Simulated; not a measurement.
# ZnCrF6: parallel and opposed starts

Does ZnCrF6 prefer parallel or opposed moments?

Method: PBEsol with U = 3.5 eV on Cr d; plane-wave spin-polarised DFT, collinear, default PAW files, self-consistent single point.

**1. Set-up**

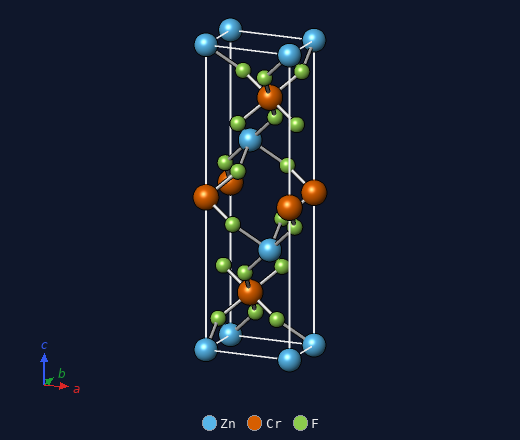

The starting structure, seen slightly off an axis (zinc blue, chromium orange, fluorine green). This picture shows the conventional cell, with its axes. Bonds to atoms that aren't drawn are left out. Some periodic images of atoms are drawn too.

**2. Start 1: ferro +**

The first start has every moment pointing the same way.

input.yaml

```yaml
crystal:
  lattice:
    - [2.4637527844, 1.4224483333, 4.4591362984]
    - [-2.4637527844, 1.4224483333, 4.4591362984]
    - [0.0, -2.8448966666, 4.4591362984]
  atoms:
    - { symbol: Zn, position: [0.0, 0.0, 0.0] }
    - { symbol: Cr, position: [0.5, 0.5, 0.5], spin: 3.0 }
    - { symbol: F, position: [0.87047009, 0.26654589, 0.6016679] }
    - { symbol: F, position: [0.6016679, 0.87047009, 0.26654589] }
    - { symbol: F, position: [0.26654589, 0.6016679, 0.87047009] }
    - { symbol: F, position: [0.73345411, 0.3983321, 0.12952991] }
    - { symbol: F, position: [0.3983321, 0.12952991, 0.73345411] }
    - { symbol: F, position: [0.12952991, 0.73345411, 0.3983321] }
magnetization:
  spin_polarized: true
kpoints:
  mp_grid: { grid: [8, 8, 8] }
hamiltonian:
  xc: pbesol
  hubbard:
    sites: [{ species: Cr, l: d, u_eff: 3.5 }]
    projectors: ortho-atomic
scf:
  occupations: { method: fermi_dirac, width: 0.1 }
checkpoint:
  write: ground.run
  compress: false
  write_wavefunctions: false
  write_every: 100000
output:
  write_density: true
  write_potential: true
  elf: true
  volumetric_format: npy
```

Run with:

```sh
> dft run input.yaml --threads 4 --pin off --max-ram 8192MiB --backend cpu --events-out ev --progress --plain --runs-dir out
```

Numbers of over 12 decimals in the logs are rounded to 6 here.

Log:

```text
Engine: dft, x86_64-unknown-linux-gnu
Pseudopotentials: kind: paw
Pseudopotential: Zn, paw, valence charge 12, recommended cutoff 420 eV (normal), Zn.paw
Pseudopotential: Cr, paw, valence charge 14, recommended cutoff 420 eV (normal), Cr.paw
Pseudopotential: F, paw, valence charge 7, recommended cutoff 420 eV (normal), F.paw
Functional definition: PBEsol
  exchange = pbesol_x
  correlation = pbesol_c
Crystal: 8 atoms, lattice volume = 93.764 Å³
Basis set: ecut = 420 eV, 1839 PW (Γ)
Bands: 44, of which v1, the nominal top of the filled ones, is band 34 counted from 1 (33 counted from 0)
Symmetry: 6 space group operations
Space group: R-3 (ITA 148), of the structure as read, at distance tolerance 4.5e-5 Å
Magnetic group: BNS 148.17 (UNI 1247), of the structure as read, at distance tolerance 4.5e-5 Å
k-points: 90 of 512
Non-local potential: Zn, projectors of the file, l = 0: 2, l = 1: 2, l = 2: 3, l = 3: 1
Non-local potential: Cr, projectors of the file, l = 0: 3, l = 1: 2, l = 2: 3, l = 3: 1
Non-local potential: F, projectors of the file, l = 0: 2, l = 1: 2, l = 2: 1
PAW form: soft (Blöchl's): semilocal exchange-correlation on the pseudo side does not see the compensation charge
PAW frozen core: Zn, regenerated for the run's functional, and the local potential with it (the file was generated under x = pbe(κ = 0.804, μ = 0.219515), c = pbe(β = 0.066725))
PAW frozen core: Cr, regenerated for the run's functional, and the local potential with it (the file was generated under x = pbe(κ = 0.804, μ = 0.219515), c = pbe(β = 0.066725))
PAW frozen core: F, regenerated for the run's functional, and the local potential with it (the file was generated under x = pbe(κ = 0.804, μ = 0.219515), c = pbe(β = 0.066725))
PAW one-centre angular grid: Zn, 590 points (default); XC on 64 Gauss nodes
PAW one-centre angular grid: Cr, 590 points (default); XC on 64 Gauss nodes
PAW one-centre angular grid: F, 110 points (default); XC on 64 Gauss nodes
Initial density: superposition of atomic densities (chi_scale 0.1, normalization cell, long waves kept (reshape's long-wave potential 0.03 eV rms))
Starting moments: Σ|m| = 3 μB on 1 of 8 sites
Initial wavefunctions: pseudopotential atomic-orbital guess
Functional: x = pbesol(κ = 0.804, μ = 0.123457), c = pbesol(β = 0.046)
SCF iter   1: F=—  HF=-11435.933452 eV  |F-HF|=—  |Δ(HF+E_count)|=         —  Δρ=9.48e-2 (↑9.48e-2 ↓8.82e-2)  dr2=2.55e1  dr2_m=3.24e-1  M=2.057 μB ∫|m|=3.397 μB  β_m=0.30  ethr=3.10e-3  ⟨swp⟩=5.6  Hψ=30409  notcnv=0  defer=113
preconditioner: auto → Kerker (q_TF=auto, 2.586 Å⁻¹)  [metal: Δε(μ)=0.002 eV  Ē_g=15.471 eV  σ=0.100 eV  W_gap=0.00  n_scr=26 (ndim 8)  ℏωp=29.7 eV  f_vac=0.092  D(μ)=4.48/eV (n_scr^D=46)]
spin=Collinear: Kerker preconditioning applied to the charge; magnetization (m = ρ↑ − ρ↓) channel mixes plain (no charge-response kernel on spin).
SCF iter   2: F=—  HF=-11432.288902 eV  |F-HF|=—  |Δ(HF+E_count)|=    3.64e0  Δρ=4.94e-2 (↑4.94e-2 ↓3.54e-2)  dr2=3.12e0  dr2_m=5.39e-1  M=2.000 μB ∫|m|=2.764 μB  β_m=0.30  ethr=3.10e-3  ⟨swp⟩=3.0  Hψ=17868  notcnv=0  defer=383
SCF iter   3: F=—  HF=-11432.181232 eV  |F-HF|=—  |Δ(HF+E_count)|=   1.08e-1  Δρ=3.24e-2 (↑3.24e-2 ↓2.47e-2)  dr2=1.54e0  dr2_m=2.61e-1  M=2.000 μB ∫|m|=2.761 μB  β_m=0.30  ethr=3.10e-3  ⟨swp⟩=2.0  Hψ=12744  notcnv=0  defer=383
SCF iter   4: F=—  HF=-11431.911140 eV  |F-HF|=—  |Δ(HF+E_count)|=   2.70e-1  Δρ=1.45e-2 (↑9.41e-3 ↓1.45e-2)  dr2=1.86e-1  dr2_m=8.78e-2  M=2.000 μB ∫|m|=2.807 μB  β_m=1.00  ethr=2.26e-3  ⟨swp⟩=2.9  Hψ=16446  notcnv=0  defer=602
SCF iter   5: F=—  HF=-11432.006637 eV  |F-HF|=—  |Δ(HF+E_count)|=   9.55e-2  Δρ=1.10e-2 (↑1.10e-2 ↓3.91e-3)  dr2=2.07e-1  dr2_m=1.67e-2  M=2.000 μB ∫|m|=2.672 μB  β_m=0.30  ethr=2.74e-4  ⟨swp⟩=2.0  Hψ=16490  notcnv=0  defer=701
SCF iter   6: F=—  HF=-11432.087114 eV  |F-HF|=—  |Δ(HF+E_count)|=   8.05e-2  Δρ=8.71e-3 (↑8.71e-3 ↓3.85e-3)  dr2=7.75e-2  dr2_m=1.41e-2  M=2.000 μB ∫|m|=2.656 μB  β_m=0.30  ethr=2.74e-4  ⟨swp⟩=2.0  Hψ=12644  notcnv=0  defer=708
Mixer restart at iter 6: flushing history
spin-set hold released at iteration 6 (site moments contracting): the magnetisation degrees of freedom join the quasi-Newton model from the next iteration; the mixer history was flushed
SCF iter   7: F=—  HF=-11432.110721 eV  |F-HF|=—  |Δ(HF+E_count)|=   2.36e-2  Δρ=7.81e-3 (↑7.81e-3 ↓4.14e-3)  dr2=4.12e-2  dr2_m=1.42e-2  M=2.000 μB ∫|m|=2.642 μB  β_m=0.65  ethr=1.14e-4  ⟨swp⟩=2.1  Hψ=12724  notcnv=0  defer=719
SCF iter   8: F=—  HF=-11432.223196 eV  |F-HF|=—  |Δ(HF+E_count)|=   1.12e-1  Δρ=1.04e-2 (↑1.04e-2 ↓1.21e-3)  dr2=6.94e-2  dr2_m=2.66e-2  M=2.000 μB ∫|m|=2.501 μB  β_m=0.82  ethr=6.05e-5  ⟨swp⟩=2.0  Hψ=14128  notcnv=0  defer=721
SCF iter   9: F=—  HF=-11432.292258 eV  |F-HF|=—  |Δ(HF+E_count)|=   6.91e-2  Δρ=4.90e-3 (↑4.90e-3 ↓2.94e-3)  dr2=1.25e-2  dr2_m=1.04e-2  M=2.000 μB ∫|m|=2.370 μB  β_m=0.91  ethr=6.05e-5  ⟨swp⟩=2.0  Hψ=14384  notcnv=0  defer=723
[...]
SCF 1 converged in 18 iterations: F = -11432.306780 eV  dr2 = 1.11e-8
  greatest PAW one-centre occupation: 1.000 electrons in one spin orbital (limit 2), on the Cr atom at site 1 (counted from 0), in its partial waves of l = 0
Initial density: read from a saved state, or passed on in memory by an earlier SCF of this step, an earlier step, the calling program or the single point that the run made first
Starting moments: Σ|m| = 3 μB on 1 of 8 sites; this step starts from the density that it was given
[...]
preconditioner: auto → Resta (q_TF=auto, 2.586 Å⁻¹)  ε∞=4.8  [insulator: Δε(μ)=1.830 eV  Ē_g=15.179 eV  σ=0.100 eV  W_gap=1.00  n_scr=26 (ndim 8)  ℏωp=29.7 eV  f_vac=0.153  D(μ)=0.00/eV (n_scr^D=0)  ε∞_Penn≈4.8]
spin=Collinear: Resta preconditioning applied to the charge; magnetization (m = ρ↑ − ρ↓) channel mixes plain (no charge-response kernel on spin).
SCF iter   2: F=—  HF=-11432.307058 eV  |F-HF|=—  |Δ(HF+E_count)|=         —  Δρ=1.02e-3 (↑6.25e-4 ↓1.02e-3)  dr2=2.57e-3  dr2_m=5.74e-5  M=2.000 μB ∫|m|=2.239 μB  ethr=1.47e-6  ⟨swp⟩=1.0  Hψ=25468  notcnv=0
SCF iter   3: F=—  HF=-11432.306771 eV  |F-HF|=—  |Δ(HF+E_count)|=   2.87e-4  Δρ=2.25e-4 (↑1.91e-4 ↓2.25e-4)  dr2=5.33e-5  dr2_m=2.21e-5  M=2.000 μB ∫|m|=2.248 μB  ethr=1.47e-6  ⟨swp⟩=1.0  Hψ=19565  notcnv=0
SCF iter   4: F=—  HF=-11432.306780 eV  |F-HF|=—  |Δ(HF+E_count)|=   8.56e-6  Δρ=1.24e-5 (↑9.14e-6 ↓1.24e-5)  dr2=1.95e-7  dr2_m=5.59e-8  M=2.000 μB ∫|m|=2.253 μB  ethr=7.84e-8  ⟨swp⟩=1.0  Hψ=16560  notcnv=0
SCF iter   5: F=-11432.306780 eV  HF=-11432.306780 eV  |F-HF|=2.91e-10  |Δ(HF+E_count)|=   9.14e-9  Δρ=1.01e-6 (↑7.05e-7 ↓1.01e-6)  dr2=5.80e-10  dr2_m=4.27e-10  M=2.000 μB ∫|m|=2.253 μB  ethr=1.47e-10  ⟨swp⟩=1.0  Hψ=17348  notcnv=0
SCF iter   6: F=-11432.306780 eV  HF=-11432.306780 eV  |F-HF|=3.11e-10  |Δ(HF+E_count)|=  7.46e-11  Δρ=1.05e-6 (↑7.05e-7 ↓1.05e-6)  dr2=6.14e-10  dr2_m=4.56e-10  M=2.000 μB ∫|m|=2.253 μB  ethr=1.00e-12  ⟨swp⟩=1.0  Hψ=26898  notcnv=0
SCF 2 converged in 6 iterations: F = -11432.306780 eV  dr2 = 6.14e-10
an SCF from another whole filling of 1 corrected shell (2 electrons), with the run's symmetry operations kept, reached no lower state that the run goes on to. This is no proof of a minimum. Whole fillings of corrected shells: 1 of 1 tried, 0 with no close
Symmetry: 2 space group operations
k-points: 260 of 512
Initial wavefunctions: those read from a saved state, or passed on in memory by an earlier step or the calling program
iter 1 solved again at ethr=1.64e-11 eV; its pass at ethr=1.47e-6 eV (dr2=1.11e-8 eV) is discarded
SCF iter   1: F=—  HF=-11432.306780 eV  |F-HF|=—  |Δ(HF+E_count)|=         —  Δρ=1.58e-6 (↑1.58e-6 ↓1.55e-6)  dr2=1.12e-8  dr2_m=1.30e-10  M=2.000 μB ∫|m|=2.253 μB  ethr=1.64e-11  ⟨swp⟩=1.0  Hψ=97976  notcnv=0
preconditioner: auto → Resta (q_TF=auto, 2.586 Å⁻¹)  ε∞=4.8  [insulator: Δε(μ)=1.062 eV  Ē_g=15.147 eV  σ=0.100 eV  W_gap=0.99  n_scr=26 (ndim 8)  ℏωp=29.7 eV  f_vac=0.153  D(μ)=0.04/eV (n_scr^D=0)  ε∞_Penn≈4.8]
spin=Collinear: Resta preconditioning applied to the charge; magnetization (m = ρ↑ − ρ↓) channel mixes plain (no charge-response kernel on spin).
SCF iter   2: F=—  HF=-11432.306784 eV  |F-HF|=—  |Δ(HF+E_count)|=   3.80e-6  Δρ=8.73e-5 (↑8.73e-5 ↓6.45e-5)  dr2=2.47e-5  dr2_m=1.98e-7  M=2.000 μB ∫|m|=2.253 μB  ethr=1.47e-6  ⟨swp⟩=1.0  Hψ=64223  notcnv=0
SCF iter   3: F=—  HF=-11432.306780 eV  |F-HF|=—  |Δ(HF+E_count)|=   3.78e-6  Δρ=8.05e-6 (↑8.05e-6 ↓6.62e-6)  dr2=2.15e-7  dr2_m=1.51e-9  M=2.000 μB ∫|m|=2.253 μB  ethr=4.28e-8  ⟨swp⟩=1.0  Hψ=47840  notcnv=0
SCF iter   4: F=-11432.306780 eV  HF=-11432.306780 eV  |F-HF|=3.03e-9  |Δ(HF+E_count)|=   2.27e-8  Δρ=1.02e-6 (↑1.02e-6 ↓8.89e-7)  dr2=3.34e-9  dr2_m=1.77e-11  M=2.000 μB ∫|m|=2.253 μB  ethr=1.47e-10  ⟨swp⟩=1.0  Hψ=47840  notcnv=0
an SCF along what the orbitals of the run's state read of its open shells (or to have them read: on a GPU, or by another smearing), with 4 of the crystal's symmetry operations given up (260 k-points in place of 90), reached no lower state that the run goes on to. This is no proof of a minimum
SCF converged after 18 iterations
Magnetization: 2.0000 μB (35.0000 up, 33.0000 down)
Absolute magnetization: 2.2644 μB (∫|ρ↑−ρ↓|, with the PAW one-centre terms)
Spin contamination: 0.0343 ħ² per cell (⟨S²⟩ above its minimum at these occupations)
Per-site moments (μB) at R_I (Å): [(-0.00251878, 0.832589), (1.659599, 0.755629), (-0.00696475, 0.755629), (-0.00696475, 0.755629), (-0.00696475, 0.755629), (-0.00696475, 0.755629), (-0.00696475, 0.755629), (-0.00696475, 0.755629)]
Free energy (F): -11432.306780 eV
Harris-Foulkes:  -11432.306780 eV  (|F-HF|=3.77e-9)
Internal energy: -11432.303867 eV  (E = F + TS)
E sigma→0 (E₀):  -11432.305323 eV
Entropy (-TS):   -0.002913 eV (-0.364 meV/atom)
Fermi energy:    3.502594 eV
--- Per-component energies (eV) ---
  E_band       = -600.965769
  E_kinetic    = 1699.418165
  E_local      = -7508.789131  (includes V_loc(G=0)·N_el)
  E_nonlocal   = 1144.978307
  E_hartree    = 2965.397592
  E_xc         = -739.387907
  E_vxc        = -829.920130  (∫ρ·V_xc dr)
  E_hubbard    = 2.656714  (on-site DFT+U / exact-exchange correction)
  E_vhub       = -1.634959  (the Hubbard potential's part of the band-sum identity)
  E_paw        = -4124.236740  (= ΣΔE_a)
  E_vpaw       = -1035.826635  (= ΣTr[D̂ρ^β])
  E_aug_tail   = 0.012260  (compensation charges beyond the density's cutoff)
  E_ewald      = -4873.565136
  E_core_change = 1.212010  (= ΣΔE_core)
  E_smearing   = -0.002913  (= −TS)
  E_closure    = -0.000000  (closes the sum)
  Σ components = -11432.306780   (vs F -11432.306780, Δ=0.00e0)
--- Band table (eV; the first three rows and the last of 180) ---
  k-point 0 ↑: bands = [... 30 lower, 1.4494, 1.7081, 1.7081, 2.9050, 2.9050, 4.0041, 6.9317, 6.9317, ... 6 higher]
  k-point 1 ↑: bands = [... 30 lower, 1.4557, 1.7428, 1.8127, 2.8672, 2.8889, 4.0205, 6.8828, 6.8993, ... 6 higher]
  k-point 2 ↑: bands = [... 30 lower, 1.4787, 1.8188, 1.9509, 2.7503, 2.8476, 4.0567, 6.7565, 6.8247, ... 6 higher]
  k-point 89 ↓: bands = [... 30 lower, 1.4741, 2.1015, 2.1015, 5.6434, 6.9275, 6.9275, 7.8763, 7.8763, ... 6 higher]
Occupation matrices written to <dir>
```

Run time: 2.7 min. Hardware: 4 threads of Intel Xeon Platinum 8559C (Emerald Rapids), shared host; peak memory 5.1 GiB; 10 min of CPU time.

Site moment by atom:

```
atom  site moment (μB)
 Zn1              0.00
 Cr2              1.66
  F3             -0.01
  F4             -0.01
  F5             -0.01
  F6             -0.01
  F7             -0.01
  F8             -0.01
```

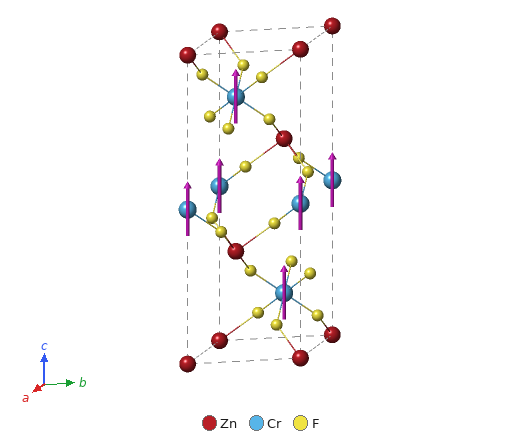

Site moment as arrows, the longest 1.66 μB. Up and down stand for the sign. Arrows give size and sign along the axis of quantisation, drawn up and down the page. Bonds to atoms that aren't drawn are left out. Some periodic images of atoms are drawn too.

The run ends ferromagnetic, with moments up to 1.66 μB.

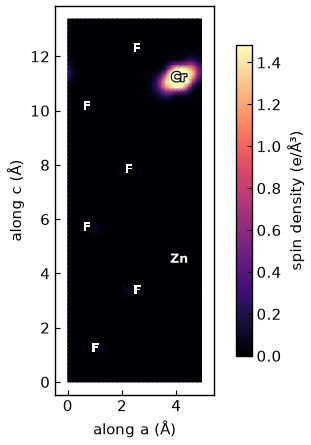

Spin density in the ac plane of the conventional cell at fractional y = 0.000, with atoms of Zn and Cr and F within 0.2 Å of it. The map starts off the cell's origin, so that atoms lie inside it.

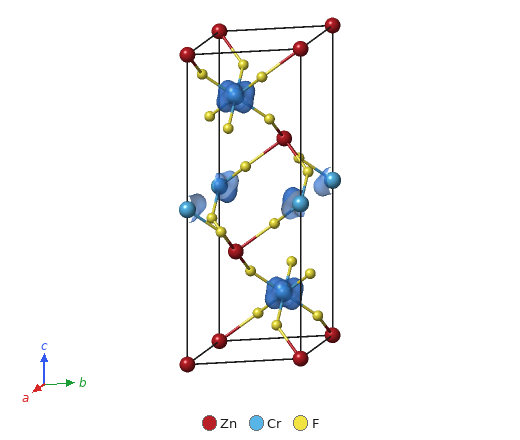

Surface of spin density = 0.28 e/Å³, which holds about 70 % of the integral of its size. Bonds to atoms that aren't drawn are left out.

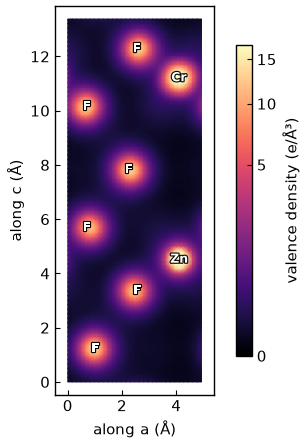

Valence density in the ac plane of the conventional cell at fractional y = 0.000, with atoms of Zn and Cr and F within 0.2 Å of it. It is the smooth field of the valence electrons, not physical close to the nuclei. The map starts off the cell's origin, so that atoms lie inside it. The colour scale is stretched toward low values.

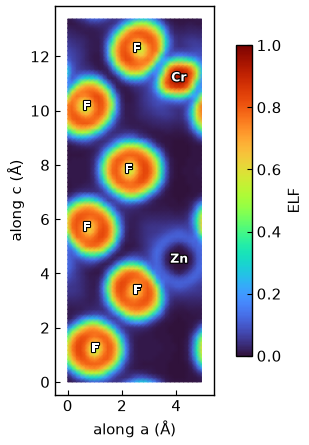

ELF in the ac plane of the conventional cell at fractional y = 0.000, with atoms of Zn and Cr and F within 0.2 Å of it. It is the smooth field of the valence electrons, not physical close to the nuclei. The map starts off the cell's origin, so that atoms lie inside it.

[end of part 1 of 2]

[Logs and program files are shortened in this print: banners, set-up blocks, solver, clock and traceback lines can be left out without a mark of their own.]

[Logs are printed without paths, hosts, clocks, repeated set-up lines and the standing remarks that a program may print on its own settings, such as how far it seeks lower states.]

[Hosts, paths, dates, database ids (printed as entryN), source tags and the programs' standing remarks are cut or masked in the printed files.]

[Where a cell is said to come from a database of computed structures, the database is the Materials Project.]
